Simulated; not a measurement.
**The antisite S_Cd in CdS (F-43m) at charge −2**

Aim: the structure, spin and electronic states of S_Cd in CdS (F-43m) with charge −2. The model is a cell of 54 host atoms with 1 Cd taken out and 1 S put in.

Method: plane-wave PAW DFT, r2SCAN; relaxation and single points of a defect supercell at fixed charge in a uniform background.

### Step 1. Set-up

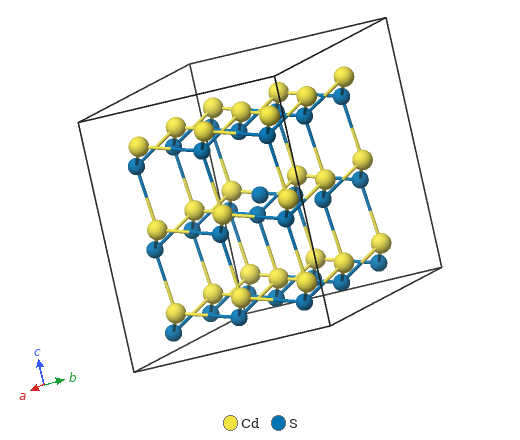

The starting structure, seen slightly off an axis (cadmium yellow, sulfur blue).

The cell holds 54 atoms: 26 Cd and 28 S. Its edges and angles: a = 12.471 Å, b = 12.471 Å, c = 12.471 Å, α = 60.0°, β = 60.0°, γ = 60.0°. It derives from CdS (space group F-43m). Nearest the centre at fractional (0.667, 0.333, 0.667): S47 at 0.00 Å, S40 at 2.55 Å, S22 at 2.55 Å, S28 at 2.55 Å, S24 at 2.55 Å, Cd45 at 4.16 Å, Cd37 at 4.16 Å, Cd51 at 4.16 Å. The cell carries charge −2.

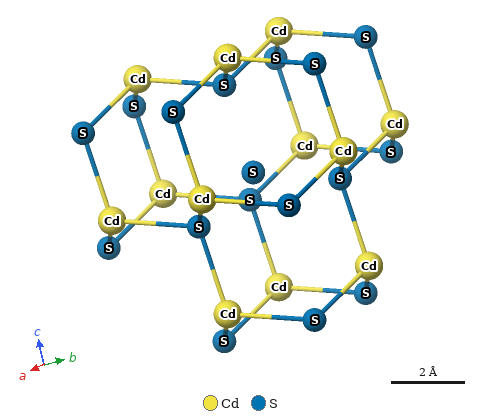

The atoms within 5 Å of the centre.

The host's dielectric constants go in as inputs: 6.49 for the electrons alone, 10.34 with the ions, computed on the host (DFPT, PBEsol, on the r2SCAN cell), and a cell off the functional's own equilibrium shifts the ionic part.

The cell's shortest repeat is 12.5 Å.

### Step 2. Relaxation, r2SCAN

Random displacements of about 0.05 Å break the site symmetry at the start, so that the relaxation can reach a distorted minimum if there is one. Forces are taken at one point at (¼, ¼, ¼). The cell holds 2 electrons more than the neutral one, with a uniform background that keeps it neutral on the whole.

A first try with fixed occupations did not converge (100 cycles in all, 6.9 s). This run has a Fermi–Dirac width of 0.01 eV.

qm2.relax_smeared/input.yaml

```yaml
crystal:
  lattice:
    - [0.0, 8.81802939, 8.81802939]
    - [8.81802939, 0.0, 8.81802939]
    - [8.81802939, 8.81802939, 0.0]
  atoms:
    - { symbol: Cd, position: [0.0, 0.0, 0.0] }
    - { symbol: S, position: [0.25, 0.25, 0.25] }
    - { symbol: Cd, position: [0.0, 0.0, 0.33333333] }
    - { symbol: S, position: [0.25, 0.25, 0.58333333] }
    - { symbol: Cd, position: [0.0, 0.0, 0.66666667] }
    - { symbol: S, position: [0.25, 0.25, 0.91666667] }
    - { symbol: Cd, position: [0.0, 0.33333333, 0.0] }
    - { symbol: S, position: [0.25, 0.58333333, 0.25] }
    - { symbol: Cd, position: [0.0, 0.33333333, 0.33333333] }
    - { symbol: S, position: [0.25, 0.58333333, 0.58333333] }
    - { symbol: Cd, position: [0.0, 0.33333333, 0.66666667] }
    - { symbol: S, position: [0.25, 0.58333333, 0.91666667] }
    - { symbol: Cd, position: [0.0, 0.66666667, 0.0] }
    - { symbol: S, position: [0.25, 0.91666667, 0.25] }
    - { symbol: Cd, position: [0.0, 0.66666667, 0.33333333] }
    - { symbol: S, position: [0.25, 0.91666667, 0.58333333] }
    - { symbol: Cd, position: [0.0, 0.66666667, 0.66666667] }
    - { symbol: S, position: [0.25, 0.91666667, 0.91666667] }
    - { symbol: Cd, position: [0.33333333, 0.0, 0.0] }
    - { symbol: S, position: [0.58333333, 0.25, 0.25] }
    - { symbol: Cd, position: [0.33333333, 0.0, 0.33333333] }
    - { symbol: S, position: [0.58333333, 0.25, 0.58333333] }
    - { symbol: Cd, position: [0.33333333, 0.0, 0.66666667] }
    - { symbol: S, position: [0.58333333, 0.25, 0.91666667] }
    - { symbol: Cd, position: [0.33333333, 0.33333333, 0.0] }
    - { symbol: S, position: [0.58333333, 0.58333333, 0.25] }
    - { symbol: Cd, position: [0.33333333, 0.33333333, 0.33333333] }
    - { symbol: S, position: [0.58333333, 0.58333333, 0.58333333] }
    - { symbol: Cd, position: [0.33333333, 0.33333333, 0.66666667] }
    - { symbol: S, position: [0.58333333, 0.58333333, 0.91666667] }
    - { symbol: Cd, position: [0.33333333, 0.66666667, 0.0] }
    - { symbol: S, position: [0.58333333, 0.91666667, 0.25] }
    - { symbol: Cd, position: [0.33333333, 0.66666667, 0.33333333] }
    - { symbol: S, position: [0.58333333, 0.91666667, 0.58333333] }
    - { symbol: Cd, position: [0.33333333, 0.66666667, 0.66666667] }
    - { symbol: S, position: [0.58333333, 0.91666667, 0.91666667] }
    - { symbol: Cd, position: [0.66666667, 0.0, 0.0] }
    - { symbol: S, position: [0.91666667, 0.25, 0.25] }
    - { symbol: Cd, position: [0.66666667, 0.0, 0.33333333] }
    - { symbol: S, position: [0.91666667, 0.25, 0.58333333] }
    - { symbol: Cd, position: [0.66666667, 0.0, 0.66666667] }
    - { symbol: S, position: [0.91666667, 0.25, 0.91666667] }
    - { symbol: Cd, position: [0.66666667, 0.33333333, 0.0] }
    - { symbol: S, position: [0.91666667, 0.58333333, 0.25] }
    - { symbol: Cd, position: [0.66666667, 0.33333333, 0.33333333] }
    - { symbol: S, position: [0.91666667, 0.58333333, 0.58333333] }
    - { symbol: S, position: [0.66666667, 0.33333333, 0.66666667] }
    - { symbol: S, position: [0.91666667, 0.58333333, 0.91666667] }
    - { symbol: Cd, position: [0.66666667, 0.66666667, 0.0] }
    - { symbol: S, position: [0.91666667, 0.91666667, 0.25] }
    - { symbol: Cd, position: [0.66666667, 0.66666667, 0.33333333] }
    - { symbol: S, position: [0.91666667, 0.91666667, 0.58333333] }
    - { symbol: Cd, position: [0.66666667, 0.66666667, 0.66666667] }
    - { symbol: S, position: [0.91666667, 0.91666667, 0.91666667] }
  host:
    repeats: [3, 3, 3]
    atoms:
      - { symbol: Cd, position: [0.0, 0.0, 0.0] }
      - { symbol: S, position: [0.75, 0.75, 0.75] }
total_charge: -2
basis:
  ecutwfc: 500
  xc_grid: 2
hamiltonian:
  xc: r2scan
  pseudopotentials: { kind: paw, paw: { folder: soft_1 } }
kpoints:
  mp_grid: { grid: [1, 1, 1], shift: [0.25, 0.25, 0.25] }
scf:
  occupations: { method: fermi_dirac, width: 0.01 }
  max_iter: 100
output:
  forces: true
  charged_corrections:
    epsilon: 6.49
    static_epsilon: 10.34
    defect_position: [0.666667, 0.333333, 0.666667]
relax:
  f_tol: 0.02
  max_steps: 80
  random_displacement: { amplitude: 0.05, seed: 2303 }
checkpoint:
  write: "../qm2.relax_smeared.run"
  compress: false
  write_wavefunctions: true
  write_every: 100000
```

The run is started by

```sh
> dft run input.yaml --threads 5 --pin off --max-ram 37683MiB --backend cuda --events-out ev --progress --plain --runs-dir out
```

Numbers of over 12 decimals in the logs are rounded to 6 here.

What it wrote:

```text
[... repeated set-up lines and file paths are left out, and long positions are rounded to six places ...]
Engine: dft, x86_64-unknown-linux-gnu
Pseudopotentials: kind: paw
Pseudopotential: Cd, paw, valence charge 20, recommended cutoff 500 eV (meta_gga), soft_1/Cd.paw
Pseudopotential: S, paw, valence charge 6, recommended cutoff 500 eV (meta_gga), soft_1/S.paw
Functional definition: r2SCAN
  parameter k0 = 0.174
  parameter k1 = 0.065
  parameter a1 = 4.9479
  exchange = r2scan_x(k0 = k0, k1 = k1, a1 = a1)
  correlation = r2scan_c
device memory: the entry about to start is reckoned to put 6.4 GiB on a device that reports 63.4 GiB free
GPU FFT provider: cuFFT
GPU libraries: cuBLAS 13.8.2, cuFFT 12.4.0, cuSOLVER 12.3.4
Crystal: 54 atoms, lattice volume = 1371.338 Å³
Basis set: ecut = 500 eV, 34717 PW (Γ), exchange–correlation on 192×192×192 points (8 copies of the dense FFT grid, shifted against one another)
Bands: 414, of which v1, the nominal top of the filled ones, is band 345 counted from 1 (344 counted from 0)
Symmetry: 1 space group operations
k-points: 1
Non-local potential: Cd, projectors of the file, l = 0: 3, l = 1: 2, l = 2: 2, l = 3: 1
Non-local potential: S, projectors of the file, l = 0: 2, l = 1: 2, l = 2: 1
PAW form: soft (Blöchl's): semilocal exchange-correlation on the pseudo side does not see the compensation charge
PAW frozen core: Cd, regenerated for the run's functional (the file was generated under x = pbe(κ = 0.804, μ = 0.219515), c = pbe(β = 0.066725))
PAW frozen core: S, regenerated for the run's functional (the file was generated under x = pbe(κ = 0.804, μ = 0.219515), c = pbe(β = 0.066725))
PAW one-centre angular grid: Cd, 590 points (default); XC on 160 Gauss nodes
PAW one-centre angular grid: S, 302 points (default); XC on 160 Gauss nodes
Initial density: superposition of atomic densities (chi_scale 0.1, normalization cell, long waves kept (reshape's long-wave potential 0.33 eV rms))
Initial wavefunctions: pseudopotential atomic-orbital guess
GPU buffer pool allocated for 884736 grid points (all kernels)
GPU transforms: local potential: pruned to the plane-wave sphere, on 90×90×90; band sums: pruned to the plane-wave sphere, on 96×96×96
Functional: x = r2scan, c = r2scan; τ floored in thin density (d = 2e-4 eV/Å³)
SCF iter   1: F=—  HF=-240358.305853 eV  |F-HF|=—  |Δ(HF+E_count)|=         —  Δρ=3.13e-2  dr2=3.45e1  dr2_τ=8.05e-1  ethr=3.10e-3  ⟨swp⟩=6.0  Hψ=1505  notcnv=0  defer=29
preconditioner: auto → LDOS  [insulator: Δε(μ)=0.088 eV  Ē_g=11.901 eV  σ=0.010 eV  W_gap=0.98  n_scr=330 (ndim 8)  ℏωp=22.0 eV  f_vac=0.076  D(μ)=4.89/eV (n_scr^D=14)  ε∞_Penn≈4.4  β→1.0]
SCF iter   2: F=—  HF=-240358.942727 eV  |F-HF|=—  |Δ(HF+E_count)|=   6.37e-1  Δρ=2.17e-2  dr2=1.33e1  dr2_τ=5.64e-1  ethr=3.10e-3  ⟨swp⟩=3.0  Hψ=735  notcnv=0  defer=60
SCF iter   3: F=—  HF=-240357.869284 eV  |F-HF|=—  |Δ(HF+E_count)|=    1.07e0  Δρ=1.42e-2  dr2=6.71e0  dr2_τ=9.54e-2  ethr=1.93e-3  ⟨swp⟩=3.0  Hψ=709  notcnv=0  defer=59
SCF iter   4: F=—  HF=-240357.270734 eV  |F-HF|=—  |Δ(HF+E_count)|=   5.99e-1  Δρ=1.11e-2  dr2=4.59e0  dr2_τ=1.27e-1  ethr=9.73e-4  ⟨swp⟩=3.0  Hψ=738  notcnv=0  defer=59
SCF iter   5: F=—  HF=-240356.940803 eV  |F-HF|=—  |Δ(HF+E_count)|=   3.30e-1  Δρ=6.77e-3  dr2=1.49e0  dr2_τ=4.02e-2  ethr=6.66e-4  ⟨swp⟩=3.0  Hψ=373  notcnv=0  defer=59
SCF iter   6: F=—  HF=-240356.835396 eV  |F-HF|=—  |Δ(HF+E_count)|=   1.05e-1  Δρ=5.00e-3  dr2=6.99e-1  dr2_τ=2.58e-3  ethr=2.16e-4  ⟨swp⟩=2.0  Hψ=478  notcnv=0  defer=59
SCF iter   7: F=—  HF=-240356.798611 eV  |F-HF|=—  |Δ(HF+E_count)|=   3.68e-2  Δρ=4.44e-3  dr2=3.98e-1  dr2_τ=9.47e-3  ethr=1.01e-4  ⟨swp⟩=2.0  Hψ=606  notcnv=0  defer=59
SCF iter   8: F=—  HF=-240356.791402 eV  |F-HF|=—  |Δ(HF+E_count)|=   7.21e-3  Δρ=1.89e-3  dr2=1.66e-1  dr2_τ=1.63e-3  ethr=5.77e-5  ⟨swp⟩=2.0  Hψ=356  notcnv=0  defer=59
SCF iter   9: F=—  HF=-240356.794548 eV  |F-HF|=—  |Δ(HF+E_count)|=   3.15e-3  Δρ=1.03e-3  dr2=4.76e-2  dr2_τ=8.57e-4  ethr=2.40e-5  ⟨swp⟩=2.0  Hψ=368  notcnv=0  defer=59
SCF iter  10: F=—  HF=-240356.768773 eV  |F-HF|=—  |Δ(HF+E_count)|=   2.58e-2  Δρ=5.50e-4  dr2=1.39e-2  dr2_τ=7.94e-5  ethr=6.89e-6  ⟨swp⟩=1.0  Hψ=477  notcnv=0  defer=59
SCF iter  11: F=—  HF=-240356.776649 eV  |F-HF|=—  |Δ(HF+E_count)|=   7.88e-3  Δρ=9.14e-4  dr2=1.98e-2  dr2_τ=2.53e-4  ethr=2.02e-6  ⟨swp⟩=2.0  Hψ=597  notcnv=0  defer=59
SCF iter  12: F=—  HF=-240356.782614 eV  |F-HF|=—  |Δ(HF+E_count)|=   5.97e-3  Δρ=3.47e-4  dr2=4.28e-3  dr2_τ=2.88e-5  ethr=2.02e-6  ⟨swp⟩=2.0  Hψ=356  notcnv=0  defer=59
SCF iter  13: F=—  HF=-240356.785898 eV  |F-HF|=—  |Δ(HF+E_count)|=   3.28e-3  Δρ=3.86e-4  dr2=2.50e-3  dr2_τ=4.32e-5  ethr=6.20e-7  ⟨swp⟩=2.0  Hψ=597  notcnv=0  defer=59
SCF iter  14: F=—  HF=-240356.785896 eV  |F-HF|=—  |Δ(HF+E_count)|=   2.34e-6  Δρ=1.66e-4  dr2=8.56e-4  dr2_τ=1.14e-5  ethr=3.62e-7  ⟨swp⟩=2.0  Hψ=596  notcnv=0  defer=59
SCF iter  15: F=—  HF=-240356.785911 eV  |F-HF|=—  |Δ(HF+E_count)|=   1.46e-5  Δρ=2.00e-4  dr2=8.43e-4  dr2_τ=8.43e-6  ethr=1.24e-7  ⟨swp⟩=3.0  Hψ=571  notcnv=0  defer=59
SCF iter  16: F=—  HF=-240356.785902 eV  |F-HF|=—  |Δ(HF+E_count)|=   8.78e-6  Δρ=1.17e-4  dr2=3.28e-4  dr2_τ=2.06e-6  ethr=1.22e-7  ⟨swp⟩=1.0  Hψ=355  notcnv=0  defer=59
SCF iter  17: F=—  HF=-240356.785898 eV  |F-HF|=—  |Δ(HF+E_count)|=   4.05e-6  Δρ=5.26e-5  dr2=1.06e-4  dr2_τ=5.07e-7  ethr=4.76e-8  ⟨swp⟩=1.0  Hψ=355  notcnv=0  defer=59
SCF iter  18: F=—  HF=-240356.785897 eV  |F-HF|=—  |Δ(HF+E_count)|=   1.22e-6  Δρ=5.55e-5  dr2=1.02e-4  dr2_τ=7.68e-7  ethr=1.54e-8  ⟨swp⟩=2.0  Hψ=359  notcnv=0  defer=59
SCF iter  19: F=—  HF=-240356.785895 eV  |F-HF|=—  |Δ(HF+E_count)|=   1.03e-6  Δρ=3.34e-5  dr2=4.74e-5  dr2_τ=2.18e-7  ethr=1.48e-8  ⟨swp⟩=1.0  Hψ=355  notcnv=0  defer=59
SCF iter  20: F=—  HF=-240356.785895 eV  |F-HF|=—  |Δ(HF+E_count)|=   1.99e-7  Δρ=2.65e-5  dr2=2.91e-5  dr2_τ=1.10e-7  ethr=6.87e-9  ⟨swp⟩=1.0  Hψ=355  notcnv=0  defer=59
SCF iter  21: F=—  HF=-240356.785894 eV  |F-HF|=—  |Δ(HF+E_count)|=   1.00e-6  Δρ=3.52e-5  dr2=3.50e-5  dr2_τ=3.03e-7  ethr=4.22e-9  ⟨swp⟩=2.0  Hψ=597  notcnv=0  defer=59
SCF iter  22: F=—  HF=-240356.785894 eV  |F-HF|=—  |Δ(HF+E_count)|=   5.10e-7  Δρ=2.66e-5  dr2=2.14e-5  dr2_τ=1.24e-7  ethr=4.22e-9  ⟨swp⟩=1.0  Hψ=355  notcnv=0  defer=59
SCF iter  23: F=—  HF=-240356.785893 eV  |F-HF|=—  |Δ(HF+E_count)|=   6.49e-7  Δρ=2.00e-5  dr2=1.22e-5  dr2_τ=1.08e-7  ethr=3.10e-9  ⟨swp⟩=2.0  Hψ=358  notcnv=0  defer=59
SCF iter  24: F=-240356.785887 eV  HF=-240356.785892 eV  |F-HF|=4.99e-6  |Δ(HF+E_count)|=   8.11e-7  Δρ=1.52e-5  dr2=6.91e-6  dr2_τ=3.38e-8  ethr=1.45e-9  ⟨swp⟩=3.0  Hψ=1006  notcnv=0
[...]
relax step  16: F+E_penalty+E_count = -240360.71606584 eV  Δ(F+E_penalty+E_count) = -4.611e-2 eV  max|allowed force component| = 1.308e-1 eV/Å  Δτ_max = 0.1951 Å  (6 SCF iters, dr2 threshold 2.95e-5 eV, accepted)
relax step  17: F+E_penalty+E_count = -240360.74197859 eV  Δ(F+E_penalty+E_count) = -2.591e-2 eV  max|allowed force component| = 1.488e-1 eV/Å  Δτ_max = 0.1989 Å  (7 SCF iters, dr2 threshold 9.93e-6 eV, accepted)
relax step  18: F+E_penalty+E_count = -240360.76364060 eV  Δ(F+E_penalty+E_count) = -2.166e-2 eV  max|allowed force component| = 1.680e-1 eV/Å  Δτ_max = 0.0782 Å  (6 SCF iters, dr2 threshold 1.28e-5 eV, accepted)
relax step  19: F+E_penalty+E_count = -240360.79907999 eV  Δ(F+E_penalty+E_count) = -3.544e-2 eV  max|allowed force component| = 1.042e-1 eV/Å  Δτ_max = 0.2000 Å  (6 SCF iters, dr2 threshold 2.82e-5 eV, accepted)
relax step  20: F+E_penalty+E_count = -240360.78056941 eV  Δ(F+E_penalty+E_count) = +1.851e-2 eV  max|allowed force component| = 2.498e-1 eV/Å  Δτ_max = 0.0763 Å  (7 SCF iters, dr2 threshold 4.18e-6 eV, rejected (line search))
SCF iter   1: F=—  HF=-240360.126780 eV  |F-HF|=—  |Δ(HF+E_count)|=         —  Δρ=2.21e-3  dr2=4.46e-2  dr2_τ=1.22e0  ethr=5.36e-5  ⟨swp⟩=7.0  Hψ=1340  notcnv=0  defer=60
SCF iter   2: F=—  HF=-240360.787688 eV  |F-HF|=—  |Δ(HF+E_count)|=   6.61e-1  Δρ=1.04e-3  dr2=8.73e-3  dr2_τ=1.01e-3  ethr=6.47e-6  ⟨swp⟩=3.0  Hψ=841  notcnv=0  defer=60
SCF iter   3: F=—  HF=-240360.798051 eV  |F-HF|=—  |Δ(HF+E_count)|=   1.04e-2  Δρ=5.85e-4  dr2=3.17e-3  dr2_τ=2.03e-4  ethr=1.26e-6  ⟨swp⟩=2.0  Hψ=687  notcnv=0  defer=60
SCF iter   4: F=—  HF=-240360.806448 eV  |F-HF|=—  |Δ(HF+E_count)|=   8.40e-3  Δρ=7.86e-5  dr2=1.06e-4  dr2_τ=8.66e-6  ethr=4.59e-7  ⟨swp⟩=2.0  Hψ=687  notcnv=0  defer=60
SCF iter   5: F=—  HF=-240360.808183 eV  |F-HF|=—  |Δ(HF+E_count)|=   1.73e-3  Δρ=3.32e-5  dr2=1.76e-5  dr2_τ=6.87e-7  ethr=1.54e-8  ⟨swp⟩=2.0  Hψ=685  notcnv=0  defer=60
SCF iter   6: F=—  HF=-240360.808188 eV  |F-HF|=—  |Δ(HF+E_count)|=   5.12e-6  Δρ=1.07e-5  dr2=1.68e-6  dr2_τ=9.73e-8  ethr=2.55e-9  ⟨swp⟩=2.0  Hψ=685  notcnv=0  defer=60
SCF iter   7: F=—  HF=-240360.808188 eV  |F-HF|=—  |Δ(HF+E_count)|=   4.83e-7  Δρ=3.20e-6  dr2=1.69e-7  dr2_τ=6.83e-9  ethr=2.44e-10  ⟨swp⟩=2.0  Hψ=685  notcnv=0  defer=60
SCF iter   8: F=-240360.808188 eV  HF=-240360.808189 eV  |F-HF|=1.23e-8  |Δ(HF+E_count)|=   5.40e-8  Δρ=1.23e-6  dr2=2.44e-8  dr2_τ=1.69e-9  ethr=1.45e-11  ⟨swp⟩=4.0  Hψ=1337  notcnv=0
SCF 21 converged in 8 iterations: F = -240360.808188 eV  dr2 = 2.44e-8
relax step  21: F+E_penalty+E_count = -240360.80818849 eV  Δ(F+E_penalty+E_count) = -9.109e-3 eV  max|allowed force component| = 1.680e-2 eV/Å  Δτ_max = 0.0295 Å  (8 SCF iters, accepted)
NSCF: frozen V_eff on 1 k-points
the band table was solved once a step of the walk had ended and its energy, with any forces and stress, was formed, with the checks that follow a solve (2102 applications of the Hamiltonian). They found nothing against the state; [...]
iter 1 solved again at ethr=3.56e-12 eV; its pass at ethr=3.10e-3 eV (dr2=2.46e-8 eV) is discarded
SCF iter   1: F=—  HF=-240360.808188 eV  |F-HF|=—  |Δ(HF+E_count)|=         —  Δρ=1.23e-6  dr2=2.44e-8  dr2_τ=1.70e-9  ethr=3.56e-12  ⟨swp⟩=2.0  Hψ=1497  notcnv=0
SCF iter   2: F=-240360.808188 eV  HF=-240360.808188 eV  |F-HF|=1.75e-9  |Δ(HF+E_count)|=   2.27e-9  Δρ=4.57e-7  dr2=4.53e-9  dr2_τ=2.18e-10  ethr=3.53e-12  ⟨swp⟩=4.0  Hψ=1096  notcnv=0
SCF 22 converged in 2 iterations: F = -240360.808188 eV  dr2 = 4.53e-9
NSCF: frozen V_eff on 1 k-points
the band table was solved once a step of the walk had ended and its energy, with any forces and stress, was formed, with the checks that follow a solve (1644 applications of the Hamiltonian). They found nothing against the state; [...]
SCF converged after 2 iterations
Free energy (F): -240360.808188 eV
Harris-Foulkes:  -240360.808188 eV  (|F-HF|=1.75e-9)
Internal energy: -240360.808188 eV  (E = F + TS)
E sigma→0 (E₀):  -240360.808188 eV
Fermi energy:    7.537611 eV
--- Per-component energies (eV) ---
  E_band       = -14150.586710
  E_kinetic    = 14424.259091
  E_local      = -107915.259721  (includes V_loc(G=0)·N_el)
  E_nonlocal   = 4125.650461
  E_hartree    = 49102.615748
  E_xc         = -6226.882579
  E_vxc        = -8143.594410  (∫ρ·V_xc dr)
  E_paw        = -124449.407538  (= ΣΔE_a)
  E_vpaw       = -15352.795794  (= ΣTr[D̂ρ^β])
  E_aug_tail   = 0.000310  (compensation charges beyond the density's cutoff)
  E_vtau       = 505.919648  (kinetic-family band-sum trace: ∫τ·v_τ [+ j·A + Jᵃ·Aᵃ] dr)
  E_ewald      = -69404.026609
  E_core_change = -17.757351  (= ΣΔE_core)
  E_smearing   = -0.000000  (= −TS)
  E_closure    = -0.000000  (closes the sum)
  E_deformation_potential = -24.717523  (in the stress; not in F)
  Σ components = -240360.808188   (vs F -240360.808188, Δ=0.00e0)
--- Forces (eV/Å), atoms counted from 1 ---
  atom   1  Cd    -0.00017291    -0.00547109    -0.00389202
  atom   2  S      0.00561429    -0.00771443    -0.00142440
  [... 19 atoms left out ...]
  atom  22  S     -0.00227496    -0.00220914     0.00073516
  [... 1 atom left out ...]
  atom  24  S      0.00818224    -0.00531784     0.00653569
  atom  25  Cd    -0.00170084     0.00704943     0.00672028
  [... 2 atoms left out ...]
  atom  28  S     -0.00070673     0.00022216    -0.00503233
  [... 8 atoms left out ...]
  atom  37  Cd    -0.00601180     0.00656572     0.00275892
  [... 2 atoms left out ...]
  atom  40  S      0.00260830    -0.00206308     0.00210840
  atom  41  Cd    -0.00334754    -0.00141364     0.00373334
  [... 1 atom left out ...]
  atom  43  Cd    -0.00817919    -0.00595559    -0.00009657
  [... 3 atoms left out ...]
  atom  47  S      0.00648313     0.01312412     0.01419845
  [... 5 atoms left out ...]
  atom  53  Cd    -0.01213431    -0.00471358    -0.01340296
  [... 1 atom left out ...]
  max |Σ_I F_I| component: 1.91e-3 eV/Å
--- Charged-cell corrections in eV (Makov–Payne, q = -2.000 e, ε = 10.340) ---
  F (periodic)     = -240360.808188  (uncorrected; the corrections below are reported, never added to it)
  E_corr1          = +0.724079  (monopole, q²α_M/2εL)
  F Makov-Payne    = -240360.084109  (F + E_corr1; no measured alignment; for a localised charge, not one spread in a band: unchecked)
  no potential alignment in this run, which stands beside a crystal: run the host's input off dft write-host-input, and read the two finished runs by dft place-levels (neither reads a slab, a wire or a sheet, whose cell leaves a vacuum)
--- Band table (eV) ---
  k-point 0: bands = ["-98.0628", "-98.0569", "-98.0530", "-98.0486", [... 406 left out ...] "13.7709", "13.7964", "13.8335", "13.8652"]
--- Relaxed structure (21 steps of the walk, 20 accepted, 0 SCFs on fresh bases) ---
  F+E_penalty+E_count = -240360.80818849 eV   max|allowed force component| = 1.680e-2 eV/Å
  atoms:
    - { symbol: Cd, position: [0.001359, -0.003280, -0.002311] }
    - { symbol: S, position: [0.257572, 0.235255, 0.254485] }
    [... 19 atoms left out ...]
    - { symbol: S, position: [0.588544, 0.253330, 0.592956] }
    [... 1 atom left out ...]
    - { symbol: S, position: [0.586747, 0.250188, 0.904693] }
    - { symbol: Cd, position: [0.344289, 0.316280, 0.003037] }
    [... 2 atoms left out ...]
    - { symbol: S, position: [0.500151, 0.695788, 0.571244] }
    [... 8 atoms left out ...]
    - { symbol: Cd, position: [0.659847, 0.007747, 0.000399] }
    [... 2 atoms left out ...]
    - { symbol: S, position: [0.899099, 0.267449, 0.582233] }
    - { symbol: Cd, position: [0.660603, 0.010735, 0.665863] }
    [... 1 atom left out ...]
    - { symbol: Cd, position: [0.664991, 0.319783, -0.000646] }
    [... 3 atoms left out ...]
    - { symbol: S, position: [0.662659, 0.508409, 0.580495] }
    [... 5 atoms left out ...]
    - { symbol: Cd, position: [0.678027, 0.651340, 0.667315] }
    [... 1 atom left out ...]
```

Run time: 30 s. Hardware: 1 × NVIDIA H100 80GB HBM3 with 5 threads of AMD EPYC 7R13 (Zen 3), shared host; peak memory 2.4 GiB; 44 s of CPU time.

(Part 1 of 2 ends here.)

[Logs are printed without paths, hosts, clocks, repeated set-up lines and the standing remarks that a program may print on its own settings, such as how far it seeks lower states.]

[Hosts, paths, dates, database ids (printed as entryN), source tags and the programs' standing remarks are cut or masked in the printed files.]

[A defect's name tells the site on which it was built; relaxed atoms can leave that site.]

[For some hosts the program warned that the k-mesh of the response run may be too coarse for force constants and the static dielectric constant; such warnings are not shown here.]
